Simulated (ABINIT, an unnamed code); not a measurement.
# SrCl2 (Fm-3m): response to strain, field and displacements

Aim: elastic and dielectric response of SrCl2 (Fm-3m).

Calculated with ABINIT 10.8.3; DFT LDA, scalar-relativistic, plane waves, PseudoDojo norm-conserving pseudopotentials.

### 1. Set-up

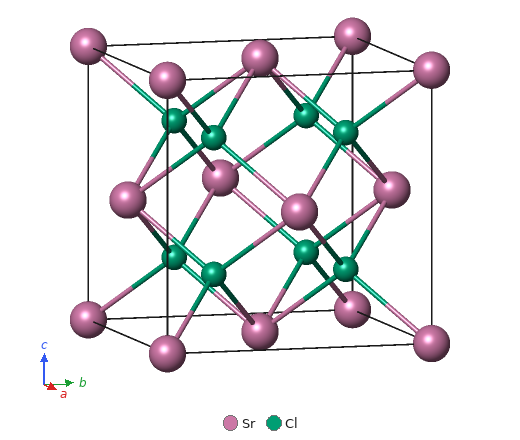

The cell as given, slightly off an axis (strontium pink, chlorine teal). This picture shows the conventional cell, with its axes. Some periodic images of atoms are drawn too.

Structure file:

```cif
data_structure
_symmetry_space_group_name_H-M 'Fm-3m'
_symmetry_Int_Tables_number 225
_cell_length_a 6.9767
_cell_length_b 6.9767
_cell_length_c 6.9767
_cell_angle_alpha 90.000
_cell_angle_beta 90.000
_cell_angle_gamma 90.000
_cell_volume 339.59
loop_
_atom_site_label
_atom_site_type_symbol
_atom_site_symmetry_multiplicity
_atom_site_Wyckoff_symbol
_atom_site_fract_x
_atom_site_fract_y
_atom_site_fract_z
_atom_site_occupancy
Sr1 Sr 4 a 0.00000 0.00000 0.00000 1
Cl1 Cl 8 c 0.75000 0.25000 0.75000 1
```

### 2. A probe with smearing

A first run with smearing and empty bands tells whether the crystal has a gap, which decides between fixed occupations and smearing later on.

Contents of probe.abi:

```
# ground state
tolvrs 1.0d-08
prtden 1
prtwf 1

# basis, mesh and filling
ecut 35.0
ecutsm 3.0
ngkpt 4 4 4
nshiftk 1
shiftk 0.0 0.0 0.0
istwfk *1
occopt 7
tsmear 0.005
nband 19
nstep 100
diemac 9.0
prtebands 0
prtgsr 0
useylm 1

# cell and atoms
acell 3*1.0 Angstrom
rprim 
    -3.48835 0.0 3.48835
    0.0 3.48835 3.48835
    -3.48835 3.48835 0.0
ntypat 2
znucl 38 17
natom 3
typat 1 2 2
xred 
    0.0 0.0 0.0
    0.75 0.75 0.75
    0.25 0.25 0.25
pp_dirpath "./pseudo"
pseudos "Sr.upf, Cl.upf"
```

Started as:

```console
$ OMP_NUM_THREADS=1 mpirun -n 4 abinit probe.abi > probe.log
```

Numbers of over 12 decimals in the logs are rounded to 6 here.

probe.abo, the main output file:

```text
[banners, grids, parts of the stress and lines that vanish by symmetry left out]
- input  file    -> probe.abi
- output file    -> probe.abo
- root for input  files -> probei
[...]
Symmetries : space group Fm -3 m (#225); Bravais cF (face-center cubic)
[...]
mpw =        5769          nfft =      125000          nkpt =           8
[...]
== DATASET  1 ==================================================================
[...]
cutoff_energies: {ecut:  35.0, pawecutdg:  -1.0, }
[...]
ETOT  1  -67.316201139177    -6.732E+01 4.744E-02 9.556E+01
 ETOT  2  -67.345777788114    -2.958E-02 5.687E-03 1.865E+01
 ETOT  3  -67.348912936113    -3.135E-03 2.557E-03 1.709E-01
 ETOT  4  -67.348930643133    -1.771E-05 1.593E-03 6.483E-03
 ETOT  5  -67.348930793701    -1.506E-07 4.829E-04 2.833E-04
 ETOT  6  -67.348930801307    -7.606E-09 2.285E-04 7.205E-07
 ETOT  7  -67.348930801340    -3.257E-11 1.144E-04 1.144E-08
 ETOT  8  -67.348930801344    -4.519E-12 7.468E-05 1.823E-10
 At SCF step    8       vres2   =  1.82E-10 < tolvrs=  1.00E-08 =>converged.
[...]
sigma(1 1)=  9.73441565E-05  sigma(3 2)=  0.00000000E+00
  sigma(2 2)=  9.73441565E-05  sigma(3 1)=  0.00000000E+00
  sigma(3 3)=  9.73441565E-05  sigma(2 1)=  0.00000000E+00
[...]
convergence: {deltae: -4.519E-12, res2:  1.823E-10, residm:  7.468E-05, diffor: null, }
etotal    :  -6.73489308E+01
[...]
sigma(1 1)=  9.73441565E-05  sigma(3 2)=  0.00000000E+00
  sigma(2 2)=  9.73441565E-05  sigma(3 1)=  0.00000000E+00
  sigma(3 3)=  9.73441565E-05  sigma(2 1)=  0.00000000E+00
[...]
- sigma(1 1)=  2.86396396E+00  sigma(3 2)=  0.00000000E+00
- sigma(2 2)=  2.86396396E+00  sigma(3 1)=  0.00000000E+00
- sigma(3 3)=  2.86396396E+00  sigma(2 1)=  0.00000000E+00
[...]
fcart     -2.6593102013E-32  2.6593102013E-32 -2.6593102013E-32
           strten      9.7344156471E-05  9.7344156471E-05  9.7344156471E-05
================================================================================

[key lines of the parts left out:]
pressure_GPa:  -2.8640E+00
```

The job ended after 12 s (4 MPI ranks of Intel Xeon Platinum 8259CL at 2.50GHz (Skylake/Cascade Lake), shared host).

Numbers from this step:

- volume per atom: 28.30 Å³
- pressure: -2.864 GPa
- gap on the k-mesh: 4.881 eV

A gap of 4.9 eV opens on this mesh, so the crystal is taken as an insulator.

### 3. Relaxation

The harmonic expansion needs vanishing forces, and a free crystal bears no stress, so cell and atoms are brought to rest. Stress is more sensitive to the basis than forces are: the last 3 Ha under the cutoff are smoothed with ecutsm.

Contents of relax.abi:

```
# relaxation
ionmov 2
optcell 2
dilatmx 1.08
ntime 40
tolmxf 1.0d-05
tolvrs 1.0d-14
prtwf 0
prtden 0
chksymtnons 0

# basis, mesh and filling
ecut 35.0
ecutsm 3.0
ngkpt 6 6 6
nshiftk 1
shiftk 0.0 0.0 0.0
istwfk *1
occopt 1
nband 12
nstep 100
diemac 9.0
prtebands 0
prtgsr 0
useylm 1

# cell and atoms
acell 3*1.0 Angstrom
rprim 
    -3.48835 0.0 3.48835
    0.0 3.48835 3.48835
    -3.48835 3.48835 0.0
ntypat 2
znucl 38 17
natom 3
typat 1 2 2
xred 
    0.0 0.0 0.0
    0.75 0.75 0.75
    0.25 0.25 0.25
pp_dirpath "./pseudo"
pseudos "Sr.upf, Cl.upf"
```

Started as:

```console
$ OMP_NUM_THREADS=1 mpirun -n 4 abinit relax.abi > relax.log
```

relax.abo, the main output file:

```text
[banners, grids, parts of the stress and lines that vanish by symmetry left out]
- input  file    -> relax.abi
- output file    -> relax.abo
- root for input  files -> relaxi
[...]
Symmetries : space group Fm -3 m (#225); Bravais cF (face-center cubic)
[...]
mpw =        7169          nfft =      157464          nkpt =          16
[...]
== DATASET  1 ==================================================================
[...]
cutoff_energies: {ecut:  35.0, pawecutdg:  -1.0, }
[...]
ETOT  1  -67.310733228862    -6.731E+01 5.090E-02 1.129E+02
 ETOT  2  -67.346165213456    -3.543E-02 1.169E-05 1.962E+01
 ETOT  3  -67.348912307720    -2.747E-03 2.322E-05 2.857E-01
 ETOT  4  -67.348933922578    -2.161E-05 9.035E-07 4.525E-03
 ETOT  5  -67.348934108691    -1.861E-07 2.866E-09 7.190E-04
[...]
At SCF step   11       vres2   =  5.87E-16 < tolvrs=  1.00E-14 =>converged.
[...]
sigma(1 1)=  9.73554757E-05  sigma(3 2)=  0.00000000E+00
  sigma(2 2)=  9.73554757E-05  sigma(3 1)=  0.00000000E+00
  sigma(3 3)=  9.73554757E-05  sigma(2 1)=  0.00000000E+00
[...]
convergence: {deltae: -2.800E-12, res2:  5.866E-16, residm:  4.845E-19, diffor: null, }
etotal    :  -6.73489341E+01
[...]
ETOT  1  -67.349187822226    -6.735E+01 1.144E-06 3.976E+00
[...]
At SCF step   10       vres2   =  3.27E-15 < tolvrs=  1.00E-14 =>converged.
[...]
sigma(1 1)=  8.80622156E-05  sigma(3 2)=  0.00000000E+00
  sigma(2 2)=  8.80622156E-05  sigma(3 1)=  0.00000000E+00
  sigma(3 3)=  8.80622156E-05  sigma(2 1)=  0.00000000E+00
[...]
convergence: {deltae: -2.956E-12, res2:  3.271E-15, residm:  4.057E-19, diffor: null, }
etotal    :  -6.73493984E+01
[...]
ETOT  1  -67.337482115105    -6.734E+01 1.814E-02 2.876E+02
[...]
At SCF step   11       vres2   =  1.12E-15 < tolvrs=  1.00E-14 =>converged.
[...]
sigma(1 1)= -1.31491030E-05  sigma(3 2)=  0.00000000E+00
  sigma(2 2)= -1.31491030E-05  sigma(3 1)=  0.00000000E+00
  sigma(3 3)= -1.31491030E-05  sigma(2 1)=  0.00000000E+00
[...]
convergence: {deltae: -2.018E-12, res2:  1.122E-15, residm:  1.995E-19, diffor: null, }
etotal    :  -6.73511359E+01
[...]
ETOT  1  -67.350934302343    -6.735E+01 9.416E-09 4.654E+00
[...]
At SCF step   10       vres2   =  1.04E-15 < tolvrs=  1.00E-14 =>converged.
[...]
sigma(1 1)=  1.32715731E-06  sigma(3 2)=  0.00000000E+00
  sigma(2 2)=  1.32715731E-06  sigma(3 1)=  0.00000000E+00
  sigma(3 3)=  1.32715731E-06  sigma(2 1)=  0.00000000E+00
[...]
convergence: {deltae:  3.979E-13, res2:  1.043E-15, residm:  2.823E-19, diffor: null, }
etotal    :  -6.73511652E+01
[...]
ETOT  1  -67.351163530242    -6.735E+01 2.154E-09 3.933E-02
[...]
ETOT  8  -67.351165469937    -8.527E-14 3.762E-17 2.848E-13
 ETOT  9  -67.351165469937     5.684E-14 9.687E-20 4.133E-15
 At SCF step    9       vres2   =  4.13E-15 < tolvrs=  1.00E-14 =>converged.
[...]
sigma(1 1)=  1.63017150E-08  sigma(3 2)=  0.00000000E+00
  sigma(2 2)=  1.63017150E-08  sigma(3 1)=  0.00000000E+00
  sigma(3 3)=  1.63017150E-08  sigma(2 1)=  0.00000000E+00
[...]
convergence: {deltae:  5.684E-14, res2:  4.133E-15, residm:  9.687E-20, diffor: null, }
etotal    :  -6.73511655E+01
[...]
At Broyd/MD step   5, gradients are converged :
[...]
sigma(1 1)=  1.63017150E-08  sigma(3 2)=  0.00000000E+00
  sigma(2 2)=  1.63017150E-08  sigma(3 1)=  0.00000000E+00
  sigma(3 3)=  1.63017150E-08  sigma(2 1)=  0.00000000E+00
[...]
- sigma(1 1)=  4.79613013E-04  sigma(3 2)=  0.00000000E+00
- sigma(2 2)=  4.79613013E-04  sigma(3 1)=  0.00000000E+00
- sigma(3 3)=  4.79613013E-04  sigma(2 1)=  0.00000000E+00
[...]
fcart      3.4109991625E-32  3.4109991625E-32 -3.4109991625E-32
           strten      1.6301714982E-08  1.6301714981E-08  1.6301714981E-08
================================================================================

[key lines of the parts left out:]
pressure_GPa:  -4.7961E-04
Total energy (etotal) [Ha]= -6.73511654699374E+01
```

The job ended after 1.7 min (4 MPI ranks; 6.7 min of CPU time).

Step by step:

| step | energy less that of the first step (eV) | largest force (eV/Å) | volume (Å³) |
| --- | --- | --- | --- |
| 1 | 0.0000 | 0.0000 | 84.90 |
| 2 | -0.0126 | 0.0000 | 84.15 |
| 3 | -0.0599 | 0.0000 | 77.90 |
| 4 | -0.0607 | 0.0000 | 78.64 |
| 5 | -0.0607 | 0.0000 | 78.57 |

| conventional cell, symmetrised | before | after | change |
| --- | --- | --- | --- |
| a (Å) | 6.977 | 6.799 | -2.5 % |
| b (Å) | 6.977 | 6.799 | -2.5 % |
| c (Å) | 6.977 | 6.799 | -2.5 % |
| volume (Å³/atom) | 28.30 | 26.19 | -7.4 % |

Final coordinates:

```cif
data_structure
_symmetry_space_group_name_H-M 'P 1'
_symmetry_Int_Tables_number 1
_cell_length_a 4.8076
_cell_length_b 4.8076
_cell_length_c 4.8076
_cell_angle_alpha 60.000
_cell_angle_beta 60.000
_cell_angle_gamma 60.000
_cell_volume 78.57
loop_
_atom_site_label
_atom_site_type_symbol
_atom_site_fract_x
_atom_site_fract_y
_atom_site_fract_z
_atom_site_occupancy
Sr1 Sr 0.00000 0.00000 0.00000 1
Cl2 Cl 0.75000 0.75000 0.75000 1
Cl3 Cl 0.25000 0.25000 0.25000 1
```

Numbers from this step:

| Quantity | Value |
| --- | --- |
| volume per atom | 26.19 Å³ |
| pressure | -4.80e-4 GPa |

The volume changes by -7.4 % in this run and stands -7.4 % from the first cell.

### 4. Ground state

First-order wavefunctions inherit every error of the ground state, hence the very tight tolvrs. The mesh is shifted off Γ, since shifted meshes converge sums over the zone faster. ecutsm smooths the kinetic energy at the cutoff, which the strain response needs since the basis changes with the cell.

Contents of gs.abi:

```
# ground state
tolvrs 1.0d-16
prtden 1
prtwf 1

# basis, mesh and filling
ecut 35.0
ecutsm 3.0
ngkpt 4 4 4
nshiftk 4
shiftk 
    0.5 0.5 0.5
    0.5 0.0 0.0
    0.0 0.5 0.0
    0.0 0.0 0.5
istwfk *1
occopt 1
nband 12
nstep 100
diemac 9.0
prtebands 0
prtgsr 0
useylm 1

# cell and atoms
acell 3*1.0 Angstrom
rprim 
    -3.399518845 0.0 3.399518845
    0.0 3.399518845 3.399518845
    -3.399518845 3.399518845 0.0
ntypat 2
znucl 38 17
natom 3
typat 1 2 2
xred 
    0.0 0.0 0.0
    0.75 0.75 0.75
    0.25 0.25 0.25
pp_dirpath "./pseudo"
pseudos "Sr.upf, Cl.upf"
```

Started as:

```console
$ OMP_NUM_THREADS=1 mpirun -n 4 abinit gs.abi > gs.log
```

gs.abo, the main output file:

```text
[banners, grids, parts of the stress and lines that vanish by symmetry left out]
- input  file    -> gs.abi
- output file    -> gs.abo
- root for input  files -> gsi
[...]
Symmetries : space group Fm -3 m (#225); Bravais cF (face-center cubic)
[...]
mpw =        5255          nfft =      125000          nkpt =          10
[...]
== DATASET  1 ==================================================================
[...]
cutoff_energies: {ecut:  35.0, pawecutdg:  -1.0, }
[...]
ETOT  1  -67.304053722335    -6.730E+01 4.061E-02 7.078E+01
 ETOT  2  -67.349610492766    -4.556E-02 1.301E-05 9.486E+00
 ETOT  3  -67.351141036204    -1.531E-03 2.113E-05 2.661E-01
 ETOT  4  -67.351166450340    -2.541E-05 1.070E-06 8.374E-03
 ETOT  5  -67.351166833612    -3.833E-07 2.194E-08 1.205E-03
[...]
ETOT 11  -67.351166862668     2.785E-12 1.007E-19 1.781E-15
 ETOT 12  -67.351166862668    -2.842E-14 1.926E-21 5.163E-17
 At SCF step   12       vres2   =  5.16E-17 < tolvrs=  1.00E-16 =>converged.
[...]
sigma(1 1)=  3.12712088E-08  sigma(3 2)=  0.00000000E+00
  sigma(2 2)=  3.12712088E-08  sigma(3 1)=  0.00000000E+00
  sigma(3 3)=  3.12712088E-08  sigma(2 1)=  0.00000000E+00
[...]
convergence: {deltae: -2.842E-14, res2:  5.163E-17, residm:  1.926E-21, diffor: null, }
etotal    :  -6.73511669E+01
[...]
sigma(1 1)=  3.12712088E-08  sigma(3 2)=  0.00000000E+00
  sigma(2 2)=  3.12712088E-08  sigma(3 1)=  0.00000000E+00
  sigma(3 3)=  3.12712088E-08  sigma(2 1)=  0.00000000E+00
[...]
- sigma(1 1)=  9.20030727E-04  sigma(3 2)=  0.00000000E+00
- sigma(2 2)=  9.20030727E-04  sigma(3 1)=  0.00000000E+00
- sigma(3 3)=  9.20030727E-04  sigma(2 1)=  0.00000000E+00
[...]
fcart      1.3643996641E-32 -1.3643996641E-32 -6.8219983207E-32
           strten      3.1271208792E-08  3.1271208792E-08  3.1271208793E-08
================================================================================

[key lines of the parts left out:]
pressure_GPa:  -9.2003E-04
```

Run time: 14 s. Hardware: 4 MPI ranks; 55 s of CPU time.

This step gave:

- pressure: -9.20e-4 GPa

The cell stands at -9.2e-4 GPa, close enough for phonons.

### 5. Empty bands

Empty bands on the ground state's density check that the gap assumed so far is there in this cell.

Contents of gap.abi:

```
# empty bands on the ground state's density
iscf -2
getden_filepath "gso_DEN"
tolwfr 1.0d-12
nbdbuf 2
prtwf 0

# basis, mesh and filling
ecut 35.0
ecutsm 3.0
ngkpt 6 6 6
nshiftk 1
shiftk 0.0 0.0 0.0
istwfk *1
occopt 1
nband 16
nstep 100
diemac 9.0
prtebands 0
prtgsr 0
useylm 1

# cell and atoms
acell 3*1.0 Angstrom
rprim 
    -3.399518845 0.0 3.399518845
    0.0 3.399518845 3.399518845
    -3.399518845 3.399518845 0.0
ntypat 2
znucl 38 17
natom 3
typat 1 2 2
xred 
    0.0 0.0 0.0
    0.75 0.75 0.75
    0.25 0.25 0.25
pp_dirpath "./pseudo"
pseudos "Sr.upf, Cl.upf"
```

Started as:

```console
$ OMP_NUM_THREADS=1 mpirun -n 4 abinit gap.abi > gap.log
```

gap.abo, the main output file:

```text
[banners, grids, parts of the stress and lines that vanish by symmetry left out]
- input  file    -> gap.abi
- output file    -> gap.abo
- root for input  files -> gapi
[...]
Symmetries : space group Fm -3 m (#225); Bravais cF (face-center cubic)
[...]
mpw =        5261          nfft =      125000          nkpt =          16
[...]
== DATASET  1 ==================================================================
[...]
cutoff_energies: {ecut:  35.0, pawecutdg:  -1.0, }
[...]
-outvars: echo values of variables after computation
            acell      1.8897261259E+00  1.8897261259E+00  1.8897261259E+00 Bohr
================================================================================
```

It took 15 s on 4 MPI ranks; 60 s of CPU time.

This step gave:

| Property | Result |
| --- | --- |
| gap on the k-mesh | 5.103 eV |

In this cell the gap on the mesh is 5.1 eV, direct, so fixed occupations hold.

(Continued in part 2 of 3.)

[Host names and launcher messages were left out of these logs when they were recorded.]

[Logs are printed without paths, hosts, clocks, repeated set-up lines and the standing remarks that a program may print on its own settings, such as how far it seeks lower states.]

[Hosts, paths, dates, database ids (printed as entryN), source tags and the programs' standing remarks are cut or masked in the printed files.]
